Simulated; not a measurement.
# Run report: SiC, geometry relaxation (part 1 of 2)

System: SiC (F-43m, 2 atoms in the cell).
Method: DFT LDA, scalar-relativistic, plane waves, PAW, no spin polarisation.

The structure derives from an entry of the Crystallography Open Database. It belongs to a series of runs on one base structure; here: relaxed at 7 GPa. Figures and captions count atoms from 1; the log counts them from 0 in places.

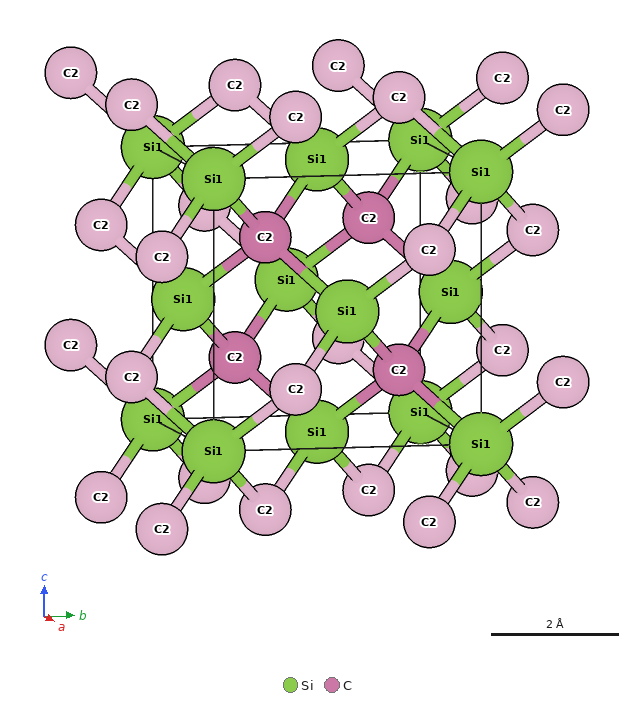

*The starting structure (ball-and-stick view of the cell 4 times as large as that of the calculation, set on its symmetry axes, seen slightly off an axis; neighbours outside the cell are drawn fainter; atoms are numbered from 1 in the order of the input).*

Near neighbours in the crystal (not all of them lie inside the picture): Si has 4 C at 1.87 Å; C has 4 Si at 1.87 Å.

Input file
```yaml
crystal:
  lattice:
    - [0.0, 2.1644897644, 2.1644897644]
    - [2.1644897644, 0.0, 2.1644897644]
    - [2.1644897644, 2.1644897644, 0.0]
  atoms:
    - { symbol: Si, position: [0.0, 0.0, 0.0] }
    - { symbol: C, position: [0.75, 0.75, 0.75] }
basis:
  ecutwfc: 420
kpoints:
  mp_grid: { grid: [12, 12, 12] }
hamiltonian:
  xc: lda
scf:
  occupations: { method: fixed }
output:
  forces: true
  stress: true
  eigenvalues: true
  write_density: true
  write_potential: true
  elf: true
  volumetric_format: npy
relax:
  adjacent_minimum: "off"
  f_tol: 0.001
  max_steps: 60
  cell: { stress_tol: 0.02, p_target: 7.0 }
```

Command:
```bash
dft run input.yaml --threads 1 --pin off --max-ram 3072MiB --backend cpu --events-out ev --progress --plain --runs-dir out
```

The program's output
```
Engine: dft, x86_64-unknown-linux-gnu
Pseudopotentials: kind: paw
Pseudopotential: Si, paw, valence charge 4, recommended cutoff 420 eV (normal), Si.paw
Pseudopotential: C, paw, valence charge 4, recommended cutoff 420 eV (normal), C.paw
Functional definition: SPW92
  exchange = slater_x
  correlation = pw_c
Crystal: 2 atoms, lattice volume = 20.281 Å³
Basis set: ecut = 420 eV, 411 PW (Γ)
Bands: 8, of which v1, the nominal top of the filled ones, is band 4 counted from 1 (3 counted from 0)
Symmetry: 24 space group operations
Space group: F-43m (ITA 216), of the structure as read, at distance tolerance 2.7e-5 Å
k-points: 72 of 1728 (time reversal used)
Non-local potential: Si, projectors of the file, l = 0: 2, l = 1: 2, l = 2: 2
Non-local potential: C, projectors of the file, l = 0: 2, l = 1: 2, l = 2: 1
PAW form: soft (Blöchl's): semilocal exchange-correlation on the pseudo side does not see the compensation charge
PAW frozen core: Si, regenerated for the run's functional, and the local potential with it (the file was generated under x = pbe(κ = 0.804, μ = 0.2195149727645171), c = pbe(β = 0.06672455060314922))
PAW frozen core: C, regenerated for the run's functional, and the local potential with it (the file was generated under x = pbe(κ = 0.804, μ = 0.2195149727645171), c = pbe(β = 0.06672455060314922))
PAW one-centre angular grid: Si, 110 points (default); XC on 64 Gauss nodes
PAW one-centre angular grid: C, 110 points (default); XC on 64 Gauss nodes
Initial density: superposition of atomic densities (neutral atoms: chi_scale 0, normalization atom), corrected by the library's trained network
Initial wavefunctions: pseudopotential atomic-orbital guess
Functional: x = slater, c = lda
SCF iter   1: F=—  HF=-852.204245 eV  |F-HF|=—  |Δ(HF+E_count)|=         —  Δρ=7.56e-3  dr2=1.16e-2  ethr=1.77e-3  ⟨swp⟩=4.7  Hψ=4073  notcnv=0  defer=119
preconditioner: auto → none  [insulator: Δε(μ)=1.229 eV  Ē_g=14.069 eV  n_scr=0 (ndim 8)  ℏωp=23.3 eV  f_vac=0.000  ε∞_Penn≈3.7]
SCF iter   2: F=—  HF=-852.201083 eV  |F-HF|=—  |Δ(HF+E_count)|=   3.16e-3  Δρ=3.47e-3  dr2=1.14e-3  ethr=1.45e-4  ⟨swp⟩=2.3  Hψ=1357  notcnv=0  defer=134
SCF iter   3: F=—  HF=-852.200777 eV  |F-HF|=—  |Δ(HF+E_count)|=   3.06e-4  Δρ=1.46e-3  dr2=1.69e-4  ethr=1.43e-5  ⟨swp⟩=2.5  Hψ=939  notcnv=0  defer=134
SCF iter   4: F=—  HF=-852.200736 eV  |F-HF|=—  |Δ(HF+E_count)|=   4.07e-5  Δρ=2.97e-4  dr2=7.46e-6  ethr=2.11e-6  ⟨swp⟩=1.0  Hψ=576  notcnv=0  defer=17
SCF iter   5: F=—  HF=-852.200734 eV  |F-HF|=—  |Δ(HF+E_count)|=   1.89e-6  Δρ=2.29e-5  dr2=4.72e-8  ethr=9.33e-8  ⟨swp⟩=1.3  Hψ=654  notcnv=0
SCF iter   6: F=-852.200734 eV  HF=-852.200734 eV  |F-HF|=6.55e-11  |Δ(HF+E_count)|=   8.64e-9  Δρ=1.42e-6  dr2=1.38e-10  ethr=5.90e-10  ⟨swp⟩=6.9  Hψ=3944  notcnv=0
SCF 1 converged in 6 iterations: F = -852.200734 eV  dr2 = 1.38e-10
  greatest PAW one-centre occupation: 0.640 electrons in one spin orbital (limit 2), on the C atom at site 1 (counted from 0), in its partial waves of l = 0
relax step   1: F+E_penalty+E_count = -852.20073440 eV  Δ(F+E_penalty+E_count) = +0.000e0 eV  max|allowed force component| = 4.256e-16 eV/Å  Δτ_max = 0.0000 Å  P = -0.000 GPa  Ω = 20.281 Å³  (6 SCF iters, dr2 threshold 1.00e-7 eV, accepted)
Crystal: 2 atoms, lattice volume = 19.962 Å³
Basis set: ecut = 420 eV, 387 PW (Γ)
Initial density: handed on by an earlier stage of this run
Initial wavefunctions: those handed on with the density
iter 1 solved again at ethr=5.61e-5 eV; its pass at ethr=3.10e-3 eV (dr2=4.48e-3 eV) is discarded
SCF iter   1: F=—  HF=-852.199250 eV  |F-HF|=—  |Δ(HF+E_count)|=         —  Δρ=4.27e-3  dr2=4.39e-3  ethr=5.61e-5  ⟨swp⟩=1.1  Hψ=4085  notcnv=0  defer=17
preconditioner: auto → none  [insulator: Δε(μ)=1.344 eV  Ē_g=14.264 eV  n_scr=0 (ndim 8)  ℏωp=23.5 eV  f_vac=0.000  ε∞_Penn≈3.7]
SCF iter   2: F=—  HF=-852.197866 eV  |F-HF|=—  |Δ(HF+E_count)|=   1.38e-3  Δρ=1.11e-3  dr2=2.10e-4  ethr=5.49e-5  ⟨swp⟩=2.3  Hψ=975  notcnv=0  defer=136
SCF iter   3: F=—  HF=-852.197792 eV  |F-HF|=—  |Δ(HF+E_count)|=   7.36e-5  Δρ=2.91e-4  dr2=1.47e-5  ethr=2.62e-6  ⟨swp⟩=2.5  Hψ=858  notcnv=0  defer=96
SCF iter   4: F=—  HF=-852.197785 eV  |F-HF|=—  |Δ(HF+E_count)|=   7.31e-6  Δρ=3.41e-5  dr2=1.32e-7  ethr=2.50e-9  ⟨swp⟩=8.1  Hψ=4711  notcnv=0
SCF iter   5: F=-852.197785 eV  HF=-852.197785 eV  |F-HF|=1.20e-10  |Δ(HF+E_count)|=   8.91e-9  Δρ=1.96e-6  dr2=3.97e-10  ethr=1.65e-9  ⟨swp⟩=5.5  Hψ=2899  notcnv=0
SCF 2 converged in 5 iterations: F = -852.197785 eV  dr2 = 3.97e-10
  greatest PAW one-centre occupation: 0.642 electrons in one spin orbital (limit 2), on the C atom at site 1 (counted from 0), in its partial waves of l = 0
relax step   2: F+E_penalty+E_count = -852.19778480 eV  Δ(F+E_penalty+E_count) = +2.950e-3 eV  max|allowed force component| = 1.480e-16 eV/Å  Δτ_max = 0.0000 Å  P = +3.814 GPa  Ω = 19.962 Å³  energy of the carried Pulay correction = +7.993e-4 eV  (5 SCF iters, dr2 threshold 2.00e-7 eV, accepted)
Crystal: 2 atoms, lattice volume = 19.703 Å³
iter 1 solved again at ethr=3.85e-5 eV; its pass at ethr=3.10e-3 eV (dr2=3.08e-3 eV) is discarded
SCF iter   1: F=—  HF=-852.190646 eV  |F-HF|=—  |Δ(HF+E_count)|=         —  Δρ=3.58e-3  dr2=3.02e-3  ethr=3.85e-5  ⟨swp⟩=1.1  Hψ=4046  notcnv=0  defer=14
preconditioner: auto → none  [insulator: Δε(μ)=1.323 eV  Ē_g=14.382 eV  n_scr=0 (ndim 8)  ℏωp=23.7 eV  f_vac=0.000  ε∞_Penn≈3.7]
SCF iter   2: F=—  HF=-852.189686 eV  |F-HF|=—  |Δ(HF+E_count)|=   9.60e-4  Δρ=9.04e-4  dr2=1.35e-4  ethr=3.78e-5  ⟨swp⟩=2.3  Hψ=974  notcnv=0  defer=136
SCF iter   3: F=—  HF=-852.189636 eV  |F-HF|=—  |Δ(HF+E_count)|=   5.03e-5  Δρ=2.41e-4  dr2=9.85e-6  ethr=1.69e-6  ⟨swp⟩=2.5  Hψ=827  notcnv=0  defer=61
SCF iter   4: F=-852.189631 eV  HF=-852.189631 eV  |F-HF|=1.26e-8  |Δ(HF+E_count)|=   4.26e-6  Δρ=2.82e-5  dr2=8.94e-8  ethr=2.50e-9  ⟨swp⟩=8.2  Hψ=4681  notcnv=0
SCF 3 converged in 4 iterations: F = -852.189631 eV  dr2 = 8.94e-8
  greatest PAW one-centre occupation: 0.643 electrons in one spin orbital (limit 2), on the C atom at site 1 (counted from 0), in its partial waves of l = 0
relax step   3: F+E_penalty+E_count = -852.18963135 eV  Δ(F+E_penalty+E_count) = +8.153e-3 eV  max|allowed force component| = 1.156e-16 eV/Å  Δτ_max = 0.0000 Å  P = +7.124 GPa  Ω = 19.703 Å³  energy of the carried Pulay correction = +1.458e-3 eV  (4 SCF iters, dr2 threshold 2.00e-7 eV, accepted)
Crystal: 2 atoms, lattice volume = 19.713 Å³
iter 1 solved again at ethr=4.73e-8 eV; its pass at ethr=3.10e-3 eV (dr2=3.78e-6 eV) is discarded
SCF iter   1: F=—  HF=-852.190022 eV  |F-HF|=—  |Δ(HF+E_count)|=         —  Δρ=1.32e-4  dr2=3.71e-6  ethr=4.73e-8  ⟨swp⟩=1.0  Hψ=4030  notcnv=0
preconditioner: auto → none  [insulator: Δε(μ)=1.274 eV  Ē_g=14.361 eV  n_scr=0 (ndim 8)  ℏωp=23.7 eV  f_vac=0.000  ε∞_Penn≈3.7]
SCF iter   2: F=—  HF=-852.190021 eV  |F-HF|=—  |Δ(HF+E_count)|=   1.19e-6  Δρ=2.89e-5  dr2=1.66e-7  ethr=4.64e-8  ⟨swp⟩=2.4  Hψ=832  notcnv=0
SCF iter   3: F=-852.190021 eV  HF=-852.190021 eV  |F-HF|=3.35e-9  |Δ(HF+E_count)|=   5.45e-8  Δρ=7.20e-6  dr2=7.41e-9  ethr=4.82e-10  ⟨swp⟩=9.0  Hψ=4004  notcnv=0
SCF 4 converged in 3 iterations: F = -852.190021 eV  dr2 = 7.41e-9
relax step   4: F+E_penalty+E_count = -852.19002072 eV  Δ(F+E_penalty+E_count) = -3.894e-4 eV  max|allowed force component| = 7.170e-17 eV/Å  Δτ_max = 0.0000 Å  P = +7.002 GPa  Ω = 19.713 Å³  energy of the carried Pulay correction = +1.434e-3 eV  (3 SCF iters, dr2 threshold 3.86e-8 eV, accepted)
Initial wavefunctions: pseudopotential atomic-orbital guess (no wavefunctions were taken with the density)
iter 1 solved again at ethr=2.02e-7 eV; its pass at ethr=3.10e-3 eV (dr2=1.61e-5 eV) is discarded
SCF iter   1: F=—  HF=-852.188723 eV  |F-HF|=—  |Δ(HF+E_count)|=         —  Δρ=1.47e-4  dr2=6.78e-7  ethr=2.02e-7  ⟨swp⟩=2.5  Hψ=5590  notcnv=0  defer=134
preconditioner: auto → none  [insulator: Δε(μ)=1.275 eV  Ē_g=14.362 eV  n_scr=0 (ndim 8)  ℏωp=23.7 eV  f_vac=0.000  ε∞_Penn≈3.7]
SCF iter   2: F=—  HF=-852.188724 eV  |F-HF|=—  |Δ(HF+E_count)|=   1.41e-6  Δρ=7.06e-5  dr2=1.35e-7  ethr=8.48e-9  ⟨swp⟩=2.2  Hψ=852  notcnv=0  defer=23
SCF iter   3: F=—  HF=-852.188724 eV  |F-HF|=—  |Δ(HF+E_count)|=   9.05e-8  Δρ=2.08e-5  dr2=2.14e-8  ethr=1.69e-9  ⟨swp⟩=2.0  Hψ=770  notcnv=0  defer=23
SCF iter   4: F=—  HF=-852.188724 eV  |F-HF|=—  |Δ(HF+E_count)|=   3.27e-9  Δρ=1.37e-6  dr2=9.78e-11  ethr=2.67e-10  ⟨swp⟩=2.5  Hψ=850  notcnv=0  defer=23
SCF iter   5: F=-852.188724 eV  HF=-852.188724 eV  |F-HF|=3.41e-13  |Δ(HF+E_count)|=  2.80e-11  Δρ=7.29e-8  dr2=4.25e-13  ethr=1.00e-12  ⟨swp⟩=5.8  Hψ=3583  notcnv=0
SCF 5 converged in 5 iterations: F = -852.188724 eV  dr2 = 4.25e-13
relax step   5: F+E_penalty+E_count = -852.18872427 eV  Δ(F+E_penalty+E_count) = +1.296e-3 eV  max|allowed force component| = 8.327e-17 eV/Å  Δτ_max = 0.0000 Å  P = +6.894 GPa  Ω = 19.713 Å³  stress off target by 1.06e-1 GPa  SCF on the basis re-selected at this cell (its energy is not comparable with the rows above)  (5 SCF iters)
basis re-selected at this cell: Δ(F+E_penalty+E_count) = +1.296e-3 eV, ΔP = -0.108 GPa vs the last step (what re-selecting the basis moved, of the pressure what is left beyond the Pulay correction that the steps carried, after the strain that the cell walked since its last selection, with what the two solves' SCF thresholds leave and, on support functions, any second-order correction that the steps lacked; it is no measure of the basis error at this ecutwfc). This SCF's stress stands 1.06e-1 GPa from its target on what of the cell is left free (relax.cell.stress_tol is 2.00e-2 GPa) and its largest allowed force component is 8.33e-17 eV/Å (relax.f_tol is 1.00e-3 eV/Å): not within both, so this SCF does not close the relaxation
Crystal: 2 atoms, lattice volume = 19.705 Å³
iter 1 solved again at ethr=3.96e-8 eV; its pass at ethr=3.10e-3 eV (dr2=3.17e-6 eV) is discarded
SCF iter   1: F=—  HF=-852.188392 eV  |F-HF|=—  |Δ(HF+E_count)|=         —  Δρ=1.15e-4  dr2=3.11e-6  ethr=3.96e-8  ⟨swp⟩=1.0  Hψ=4030  notcnv=0
preconditioner: auto → none  [insulator: Δε(μ)=1.277 eV  Ē_g=14.366 eV  n_scr=0 (ndim 8)  ℏωp=23.7 eV  f_vac=0.000  ε∞_Penn≈3.7]
SCF iter   2: F=—  HF=-852.188391 eV  |F-HF|=—  |Δ(HF+E_count)|=   9.88e-7  Δρ=2.89e-5  dr2=1.38e-7  ethr=3.88e-8  ⟨swp⟩=2.4  Hψ=833  notcnv=0
SCF iter   3: F=-852.188391 eV  HF=-852.188391 eV  |F-HF|=5.45e-9  |Δ(HF+E_count)|=   4.94e-8  Δρ=7.66e-6  dr2=9.95e-9  ethr=3.53e-10  ⟨swp⟩=8.9  Hψ=3934  notcnv=0
SCF 6 converged in 3 iterations: F = -852.188391 eV  dr2 = 9.95e-9
relax step   6: F+E_penalty+E_count = -852.18839073 eV  Δ(F+E_penalty+E_count) = +3.335e-4 eV  max|allowed force component| = 7.401e-17 eV/Å  Δτ_max = 0.0000 Å  P = +7.000 GPa  Ω = 19.705 Å³  energy of the carried Pulay correction = +2.063e-5 eV  (3 SCF iters, dr2 threshold 2.82e-8 eV, accepted)
iter 1 solved again at ethr=1.64e-7 eV; its pass at ethr=3.10e-3 eV (dr2=1.31e-5 eV) is discarded
SCF iter   1: F=—  HF=-852.188384 eV  |F-HF|=—  |Δ(HF+E_count)|=         —  Δρ=7.70e-6  dr2=9.97e-9  ethr=1.64e-7  ⟨swp⟩=2.6  Hψ=5644  notcnv=0  defer=134
preconditioner: auto → none  [insulator: Δε(μ)=1.275 eV  Ē_g=14.366 eV  n_scr=0 (ndim 8)  ℏωp=23.7 eV  f_vac=0.000  ε∞_Penn≈3.7]
SCF iter   2: F=—  HF=-852.188384 eV  |F-HF|=—  |Δ(HF+E_count)|=   5.13e-7  Δρ=3.45e-6  dr2=1.70e-9  ethr=1.25e-10  ⟨swp⟩=2.2  Hψ=804  notcnv=0  defer=25
SCF iter   3: F=—  HF=-852.188384 eV  |F-HF|=—  |Δ(HF+E_count)|=  6.82e-10  Δρ=2.56e-7  dr2=6.16e-12  ethr=2.13e-11  ⟨swp⟩=2.0  Hψ=864  notcnv=0  defer=25
SCF iter   4: F=-852.188384 eV  HF=-852.188384 eV  |F-HF|=3.41e-13  |Δ(HF+E_count)|=  3.41e-12  Δρ=4.81e-8  dr2=2.81e-13  ethr=1.00e-12  ⟨swp⟩=7.0  Hψ=3077  notcnv=0
SCF 7 converged in 4 iterations: F = -852.188384 eV  dr2 = 2.81e-13
relax step   7: F+E_penalty+E_count = -852.18838427 eV  Δ(F+E_penalty+E_count) = +6.457e-6 eV  max|allowed force component| = 8.327e-17 eV/Å  Δτ_max = 0.0000 Å  P = +7.000 GPa  Ω = 19.705 Å³  stress off target by 1.68e-4 GPa  SCF on the basis re-selected at this cell (its energy is not comparable with the rows above)  (4 SCF iters)
```

Timing: the LDA cell relaxation behind this (2 atoms in its input) needed 30 s of wall time on one thread of Intel Xeon at 2.5 GHz (Skylake/Cascade Lake), with a peak memory of 0.31 GiB. The host was shared, so the time is rough. The program was a development build.
